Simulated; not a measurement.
## Field-gradient calculation, with input and output: SnSe

SnSe (I4/mmm, 2 atoms in the cell), computed with DFT, LDA, PAW with the program's default frozen-core files, scalar-relativistic, no spin polarisation.

The structure derives from an entry of the Crystallography Open Database. It belongs to a series of runs on one base structure; here: equal xx and yy strain of -1 %, PAW files. Figures and captions count atoms from 1; the log counts them from 0 in places.

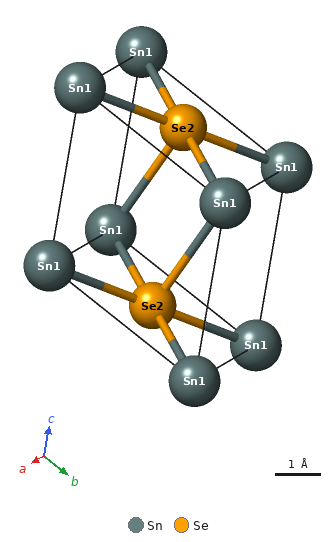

Fig. 1: The structure as given in the input (ball-and-stick view of the reduced cell, seen slightly off an axis; atoms are numbered from 1 in the order of the input). Near neighbours in the crystal (not all of them lie inside the picture): Sn has 6 Se at 2.98 to 3.01 Å; Se has 6 Sn at 2.98 to 3.01 Å.

## Summary

```csv
quantity,value
outcome,converged
space group (tolerance 0.01 Å),I4/mmm (139)
electrons treated,30
free energy,−11263.6340 eV
Fermi energy,9.236 eV
pressure,−2.29 GPa
field gradient V_zz (10²¹ V/m²),"Sn 1.45, Se 0.15"
largest force (length of the vector),under 0.001 eV/Å
hardware,"1 thread of Intel Xeon (Sapphire Rapids), 64 GiB of memory available, shared host"
wall time,5.4 s
peak memory,0.47 GiB
```

## Notes

The program warns: the field gradients leave out spin–orbit coupling.

## The input
```yaml
crystal:
  lattice:
    - [0.0, 2.9799, 3.01]
    - [2.9799, 0.0, 3.01]
    - [2.9799, 2.9799, 0.0]
  atoms:
    - { symbol: Sn, position: [0.0, 0.0, 0.0] }
    - { symbol: Se, position: [0.5, 0.5, 0.5] }
kpoints:
  mp_grid: { grid: [9, 9, 9] }
scf:
  occupations: { method: fermi_dirac, width: 0.02 }
hamiltonian:
  xc: lda
  pseudopotentials: { kind: paw }
output:
  forces: true
  stress: true
  eigenvalues: true
  efg: { contact_densities: true }
  write_density: true
  write_potential: true
  elf: true
  volumetric_format: npy
```

Launched with:
```bash
dft run input.yaml --threads 1 --pin off --max-ram 3072MiB --backend cpu --events-out ev --progress --plain --runs-dir out
```

## What the program printed
```
Sn: output.efg is read without spin–orbit coupling, which moves field gradients at and beside such atoms by some per cent and up to a factor of two; PAW files take it under magnetization.noncollinear and magnetization.spin_orbit
Engine: dft, x86_64-unknown-linux-gnu
Pseudopotentials: kind: paw
Pseudopotential: Sn, paw, valence charge 14, recommended cutoff 420 eV (normal), Sn.paw
Pseudopotential: Se, paw, valence charge 16, recommended cutoff 420 eV (normal), Se.paw
Functional definition: SPW92
  exchange = slater_x
  correlation = pw_c
Crystal: 2 atoms, lattice volume = 53.456 Å³
Basis set: ecut = 420 eV, 1047 PW (Γ)
Bands: 19, of which v1, the nominal top of the filled ones, is band 15 counted from 1 (14 counted from 0)
Symmetry: 16 space group operations
Space group: I4/mmm (ITA 139), of the structure as read, at distance tolerance 3.8e-5 Å
k-points: 75 of 729
Non-local potential: Sn, projectors of the file, l = 0: 2, l = 1: 2, l = 2: 2, l = 3: 2
Non-local potential: Se, projectors of the file, l = 0: 2, l = 1: 2, l = 2: 3, l = 3: 1
PAW form: soft (Blöchl's): semilocal exchange-correlation on the pseudo side does not see the compensation charge
PAW frozen core: Sn, regenerated for the run's functional, and the local potential with it (the file was generated under x = pbe(κ = 0.804, μ = 0.2195149727645171), c = pbe(β = 0.06672455060314922))
PAW frozen core: Se, regenerated for the run's functional, and the local potential with it (the file was generated under x = pbe(κ = 0.804, μ = 0.2195149727645171), c = pbe(β = 0.06672455060314922))
PAW one-centre angular grid: Sn, 590 points (default); XC on 64 Gauss nodes
PAW one-centre angular grid: Se, 590 points (default); XC on 64 Gauss nodes
Initial density: superposition of atomic densities (neutral atoms: chi_scale 0, normalization atom), corrected by the library's trained network
Initial wavefunctions: pseudopotential atomic-orbital guess
Functional: x = slater, c = lda
SCF iter   1: F=—  HF=-11263.639015 eV  |F-HF|=—  |Δ(HF+E_count)|=         —  Δρ=5.18e-3  dr2=7.32e-3  ethr=1.77e-3  ⟨swp⟩=6.1  Hψ=7076  notcnv=0
preconditioner: auto → none  [insulator: Δε(μ)=0.479 eV  Ē_g=17.313 eV  σ=0.020 eV  W_gap=1.00  n_scr=14 (ndim 8)  ℏωp=22.7 eV  f_vac=0.015  D(μ)=0.00/eV (n_scr^D=0)  ε∞_Penn≈2.7]
SCF iter   2: F=—  HF=-11263.634379 eV  |F-HF|=—  |Δ(HF+E_count)|=   4.64e-3  Δρ=2.09e-3  dr2=1.00e-3  ethr=2.44e-5  ⟨swp⟩=2.1  Hψ=2959  notcnv=0
SCF iter   3: F=—  HF=-11263.634066 eV  |F-HF|=—  |Δ(HF+E_count)|=   3.14e-4  Δρ=3.98e-4  dr2=1.88e-4  ethr=3.34e-6  ⟨swp⟩=2.0  Hψ=2443  notcnv=0
SCF iter   4: F=—  HF=-11263.634006 eV  |F-HF|=—  |Δ(HF+E_count)|=   6.00e-5  Δρ=1.67e-4  dr2=7.77e-6  ethr=6.28e-7  ⟨swp⟩=2.5  Hψ=2212  notcnv=0
SCF iter   5: F=—  HF=-11263.634004 eV  |F-HF|=—  |Δ(HF+E_count)|=   2.01e-6  Δρ=3.03e-5  dr2=2.70e-7  ethr=2.59e-8  ⟨swp⟩=2.0  Hψ=2550  notcnv=0
SCF iter   6: F=-11263.634003 eV  HF=-11263.634003 eV  |F-HF|=8.81e-9  |Δ(HF+E_count)|=   1.66e-7  Δρ=9.65e-6  dr2=3.09e-8  ethr=3.33e-10  ⟨swp⟩=9.1  Hψ=10065  notcnv=0
SCF 1 converged in 6 iterations: F = -11263.634003 eV  dr2 = 3.09e-8
  greatest PAW one-centre occupation: 1.000 electrons in one spin orbital (limit 2), on the Se atom at site 1 (counted from 0), in its partial waves of l = 2
SCF converged after 6 iterations
Free energy (F): -11263.634003 eV
Harris-Foulkes:  -11263.634003 eV  (|F-HF|=8.81e-9)
Internal energy: -11263.634003 eV  (E = F + TS)
E sigma→0 (E₀):  -11263.634003 eV
Entropy (-TS):   -0.000000 eV (-0.000 meV/atom)
Fermi energy:    9.236468 eV
--- Per-component energies (eV) ---
  E_band       = -479.184568
  E_kinetic    = 305.166661
  E_local      = -3305.444499  (includes V_loc(G=0)·N_el)
  E_nonlocal   = -617.582320
  E_hartree    = 1736.170372
  E_xc         = -483.529287
  E_vxc        = -197.915437  (∫ρ·V_xc dr)
  E_paw        = -5818.187747  (= ΣΔE_a)
  E_vpaw       = -135.756854  (= ΣTr[D̂ρ^β])
  E_aug_tail   = -0.000636  (compensation charges beyond the density's cutoff)
  E_ewald      = -3082.868809
  E_core_change = 2.642261  (= ΣΔE_core)
  E_smearing   = -0.000000  (= −TS)
  E_closure    = 0.000000  (closes the sum)
  Σ components = -11263.634003   (vs F -11263.634003, Δ=0.00e0)
--- Forces (eV/Å), atoms counted from 1 ---
  atom   1  Sn    -0.00000000     0.00000000     0.00000000
  atom   2  Se     0.00000000     0.00000000    -0.00000000
  max |Σ_I F_I| component: 3.16e-30 eV/Å
--- Stress (GPa, compression-positive) ---
       -1.888620       0.000000       0.000000
        0.000000      -1.888620       0.000000
        0.000000      -0.000000      -3.078240
  P = ⅓ Tr σ = -2.2852 GPa (-22.852 kbar)
--- PAW observables at the nuclei: V_zz in 10²¹ V/m², potentials from the cell's mean, atoms counted from 1 ---
  atom   1  Sn V_zz =    +1.453706   η = 0.0000   by run symmetry: allowed
            electrostatic potential = -8171.470489 V   contact ρ = 1231560.827864 e/Å³
  atom   2  Se V_zz =    +0.153575   η = 0.0000   by run symmetry: allowed
            electrostatic potential = -4711.595210 V   contact ρ = 261635.324675 e/Å³
--- Band table (eV; the first three rows and the last of 75) ---
  k-point 0: bands = ["-38.8346", "-38.8339", "-38.8325", "-38.8321", "-38.8321", "-12.4439", "-12.4403", "-12.4401", "-12.4401", "-12.4380", "-4.9908", "3.8723", "6.7894", "6.7894", "6.8875", "13.1711", "13.4115", "13.4115", "14.8518"]
  k-point 1: bands = ["-38.8346", "-38.8339", "-38.8325", "-38.8321", "-38.8321", "-12.4445", "-12.4414", "-12.4395", "-12.4385", "-12.4368", "-4.9007", "3.3905", "6.8101", "6.8638", "7.2031", "12.5182", "12.7284", "12.7940", "14.8546"]
  k-point 2: bands = ["-38.8346", "-38.8339", "-38.8325", "-38.8320", "-38.8320", "-12.4468", "-12.4442", "-12.4385", "-12.4344", "-12.4330", "-4.6511", "2.4267", "6.8764", "6.9109", "7.8653", "11.3841", "11.6573", "11.7354", "15.0141"]
  k-point 74: bands = ["-38.8346", "-38.8339", "-38.8326", "-38.8319", "-38.8319", "-12.4736", "-12.4435", "-12.4336", "-12.4221", "-12.4215", "-3.7390", "2.5974", "3.5351", "5.4426", "5.6704", "12.2540", "13.9528", "14.1411", "14.8064"]
```

## File v_z.tsv
```
# z_ang	v_es[eV]	v_tot[eV]
# format = dft-planar-average/11
# xc	lda
# density_cutoff_ev	1680
# datasets	Sn=:simpson_from_first_knot:soft:shift=-1220914	Se=:simpson_from_first_knot:soft:shift=-2261459
# lattice	0.000000000	2.979900000	3.010000000
# lattice	2.979900000	0.000000000	3.010000000
# lattice	2.979900000	2.979900000	0.000000000
# sites	2
# site	50	0.000000000	0.000000000	0.000000000
# site	34	2.979900000	2.979900000	3.010000000
0.000000	8.763961e0	-2.526114e0
0.140474	8.603559e0	-2.605557e0
0.280948	8.177898e0	-2.805519e0
0.421421	7.633749e0	-3.025282e0
0.561895	7.156151e0	-3.142708e0
0.702369	6.899424e0	-3.067502e0
0.842843	6.902460e0	-2.810880e0
0.983317	7.014763e0	-2.549931e0
1.123791	7.078275e0	-2.439492e0
1.264264	7.073765e0	-2.474896e0
1.404738	7.039782e0	-2.596533e0
1.545212	7.035146e0	-2.732032e0
1.685686	7.078817e0	-2.841544e0
1.826160	7.134850e0	-2.929103e0
1.966634	7.178593e0	-2.986790e0
2.107107	7.195061e0	-3.006783e0
2.247581	7.178593e0	-2.986790e0
2.388055	7.134850e0	-2.929103e0
2.528529	7.078817e0	-2.841544e0
2.669003	7.035146e0	-2.732032e0
2.809477	7.039782e0	-2.596533e0
2.949950	7.073765e0	-2.474896e0
3.090424	7.078275e0	-2.439492e0
3.230898	7.014763e0	-2.549931e0
3.371372	6.902460e0	-2.810880e0
3.511846	6.899424e0	-3.067502e0
3.652320	7.156151e0	-3.142708e0
3.792793	7.633749e0	-3.025282e0
3.933267	8.177898e0	-2.805519e0
4.073741	8.603559e0	-2.605557e0
```

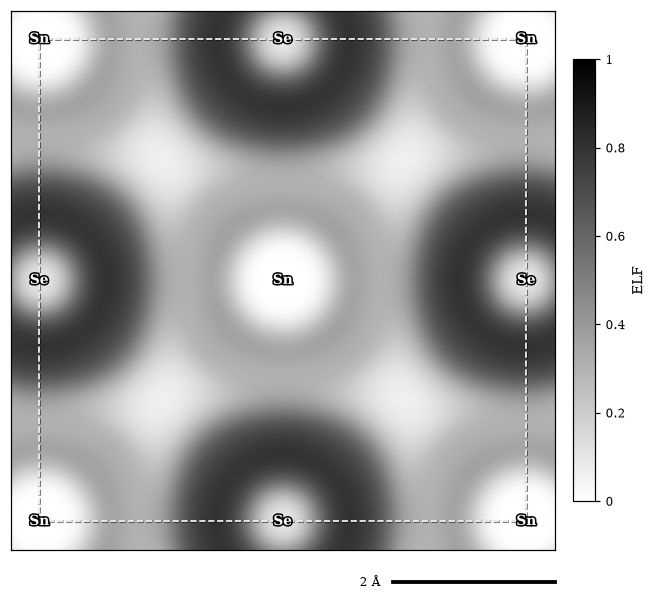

Fig. 2: ELF on the (110) plane of the conventional cell. The section cuts through Sn and Se sites. Sn–Se (2.98 Å): the ELF peaks at about 0.80 in the valence shell of Se, 0.8 Å from its nucleus, and drops to about 0.30 between the two atoms. Core electrons are frozen (PAW), so the fields are smoothed inside the atomic spheres.

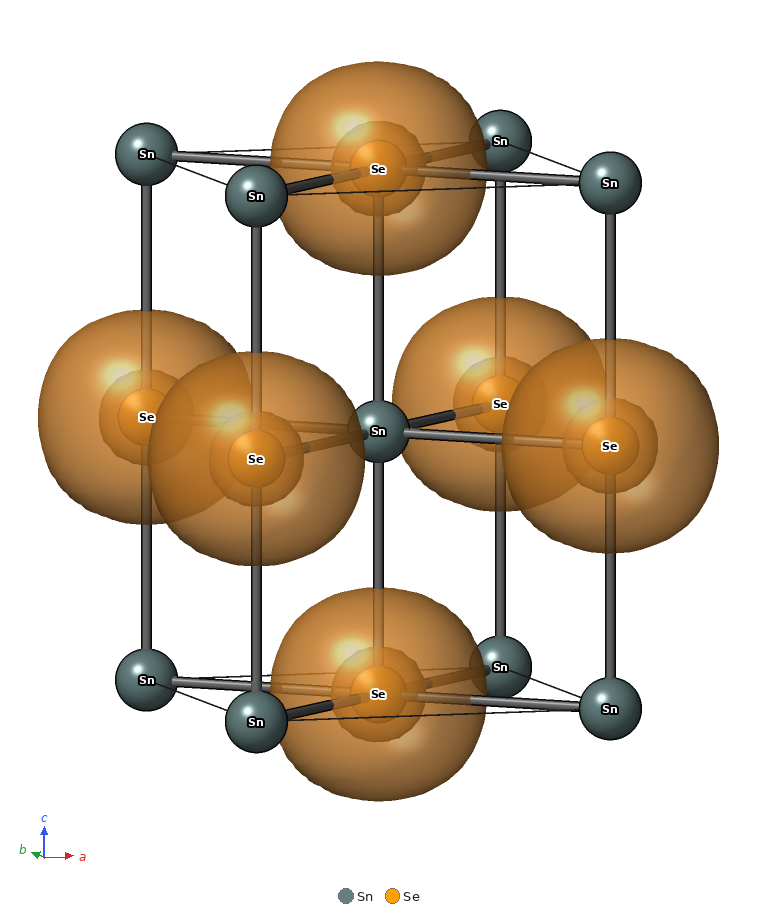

Fig. 3: Isosurface of the electron localisation function at 0.65 (orange), seen slightly off an axis. Core shells and regions of very low density are left out. Sticks mark near contacts. The outline is the cell set on symmetry axes. Values along the shortest contacts: Sn–Se (2.98 Å): the ELF peaks at about 0.80 in the valence shell of Se, 0.8 Å from its nucleus, and drops to about 0.30 between the two atoms.
